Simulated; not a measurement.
## CH5BOS: single-point calculation

- system: CH5BOS
- method: RKS PBE0-D4/def2-TZVPP

The geometry is the reactant side of a reaction. The reaction was set up to form O2–H5 and to break B1–O2 and S4–H5 (atoms counted from 1 in the order of the input); sticks are drawn by distance alone. The geometry comes from this level: PBE0-D4/def2-TZVP.

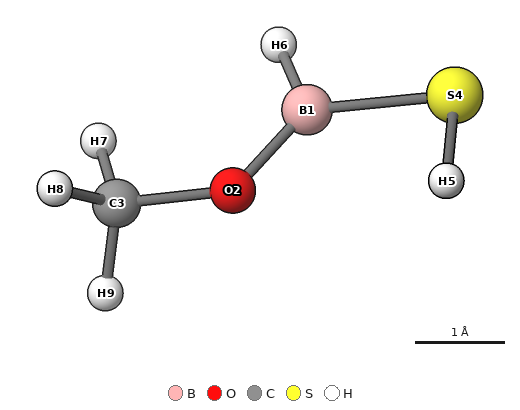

Figure 1. The input geometry (ball-and-stick view, seen at a tilt; atoms are numbered from 1 in the order of the input). Bond lengths as drawn: B–H 1.20 Å, B–O 1.34 Å, B–S 1.80 Å, C–H 1.09 Å, C–O 1.41 Å and H–S 1.34 Å.

Input file
```yaml
crystal:
  periodic: [false, false, false]
  atoms:
    - {symbol: B, position_ang: [-0.852970, -0.456684, 0.375048]}
    - {symbol: O, position_ang: [0.072374, 0.466680, 0.059872]}
    - {symbol: C, position_ang: [1.241333, 0.130667, -0.660831]}
    - {symbol: S, position_ang: [-2.334660, -0.002388, 1.294297]}
    - {symbol: H, position_ang: [-2.042083, 1.304232, 1.415150]}
    - {symbol: H, position_ang: [-0.734173, -1.607784, 0.061395]}
    - {symbol: H, position_ang: [1.267352, -0.934606, -0.905018]}
    - {symbol: H, position_ang: [2.114481, 0.385287, -0.056939]}
    - {symbol: H, position_ang: [1.268248, 0.714497, -1.583074]}
basis:
  gaussian: {orbitals: def2-TZVPP}
hamiltonian: {xc: pbe0, dispersion: d4}
output: {orbitals: {seedname: orbitals}}
```

Machine: 4 threads of Arm Neoverse V1, 23 GiB of memory available, shared host.

Command:
```bash
dft run in.yaml --threads 4 --pin off --events-out ev --progress --plain --max-ram 9574MiB
```

What the program printed
```
Functional definition: PBE0
  name "PBE0"
  cite "Adamo & Barone, J. Chem. Phys. 110, 6158 (1999) doi:10.1063/1.478522"
  cite "Perdew, Burke & Ernzerhof, Phys. Rev. Lett. 77, 3865 (1996) doi:10.1103/PhysRevLett.77.3865"
  parent pbe
  parameter a = 0.25
  parameter kappa = 0.804
  parameter beta = 0.06672455060314922
  exchange = (1 - a)*pbe_x(kappa = kappa, mu = beta*pi^2/3) + a*exact_x
  correlation = pbe_c(beta = beta)
1110 factors; their error is unknown
mean field evaluation 1: about -14667.8292 eV, gradient 4.8e1 eV
mean field evaluation 2: about -14662.6177 eV, gradient 7.1e1 eV
mean field evaluation 4: about -14672.4784 eV, gradient 2.8e0 eV
mean field evaluation 8: about -14672.4959 eV, gradient 4.0e-2 eV
mean field evaluation 16: about -14672.5034 eV, gradient 2.7e-5 eV
mean field -14672.50338595 eV, -539.2045540537 hartree, gradient 2.7e-5 eV, S^2 0.000000; 0 other end points of the search recorded, 0 dependent functions left out
reference -14672.50341535 eV, -539.2045551340 hartree; 20, 20 occupied and 185, 185 virtual orbitals, 1110 factors
Total energy: -14672.62523824 eV, -539.2090320427 hartree
```

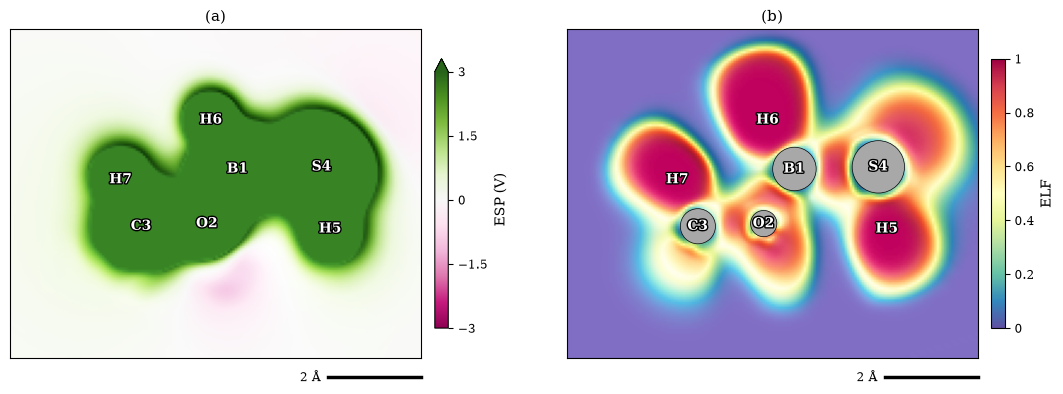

Figure 2. (a) molecular electrostatic potential; (b) ELF on the plane of atoms B1, S4 and H5. Grey discs, where drawn, cover atomic cores. Atoms in the plane: B, O, C, S and H. C–O (1.41 Å): the ELF peaks at about 0.90 between the atoms, which marks a shared but strongly polarised pair. B–S (1.80 Å): the ELF peaks at about 0.95 between the atoms, which marks a covalent bond.

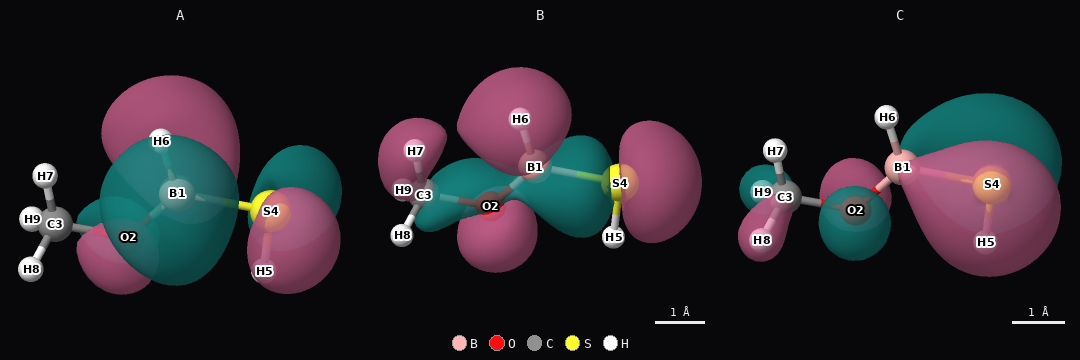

Figure 3. Three frontier orbitals at ±0.08 Å⁻³ᐟ² (teal and pink are the two phases). B is the HOMO−1 (−8.87 eV). It lies mainly on S4 (35 %), O2 (25 %), B1 (15 %) and H6 (15 %). C is the HOMO (−7.55 eV). A is the LUMO (0.00 eV). Its weight (Hirshfeld) is mainly on B1 (50 %), S4 (20 %), O2 (15 %) and H6 (10 %); π-antibonding (π*) across B1–S4. The HOMO–LUMO gap is 7.55 eV between the orbital energies.

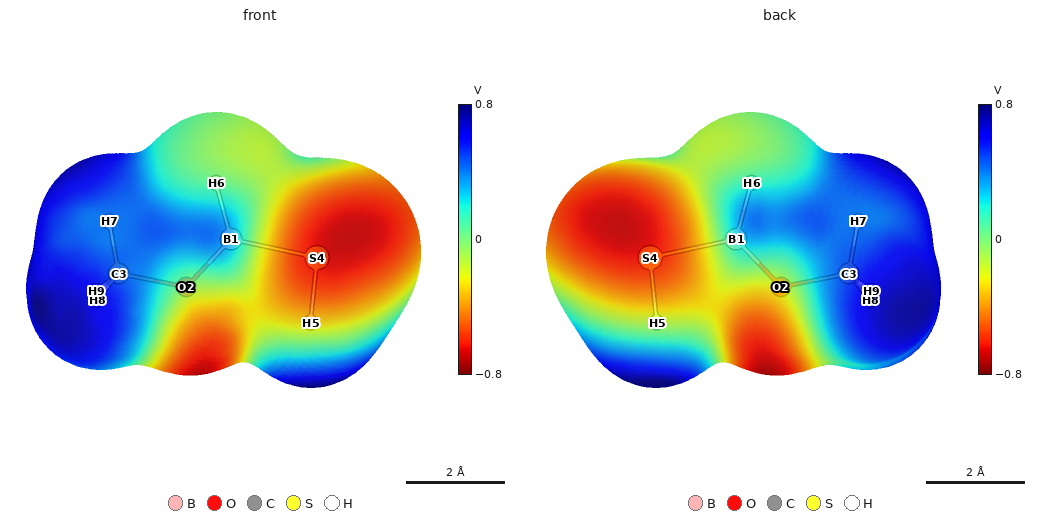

Figure 4. The molecular electrostatic potential painted on the density surface at 0.001 e/bohr³, seen face on and from behind; red is negative and blue positive.

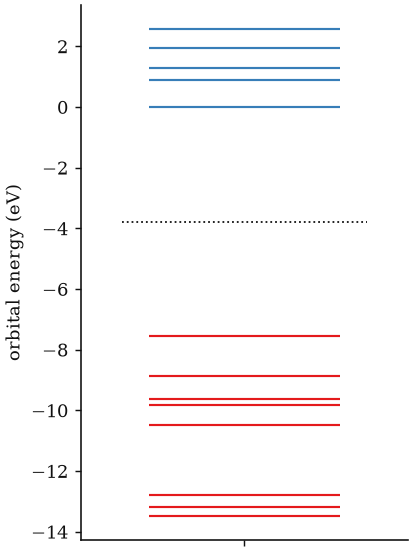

Figure 5. Orbital energies near the frontier; the dotted line parts filled from empty levels, and levels within 0.02 eV of each other stand side by side. Highest filled −7.55 eV, lowest empty 0.00 eV, 7.55 eV apart.

Summary

- outcome: converged
- total energy: −14672.6252 eV
- mean-field energy: −14672.5034 eV
- dispersion energy: −0.1218 eV
- SCF solution under orbital rotations: stable
- HOMO: −7.55 eV
- LUMO: 0.00 eV
- wall time: 2.7 s (CPU time 7.8 s)
- peak memory: 0.41 GiB
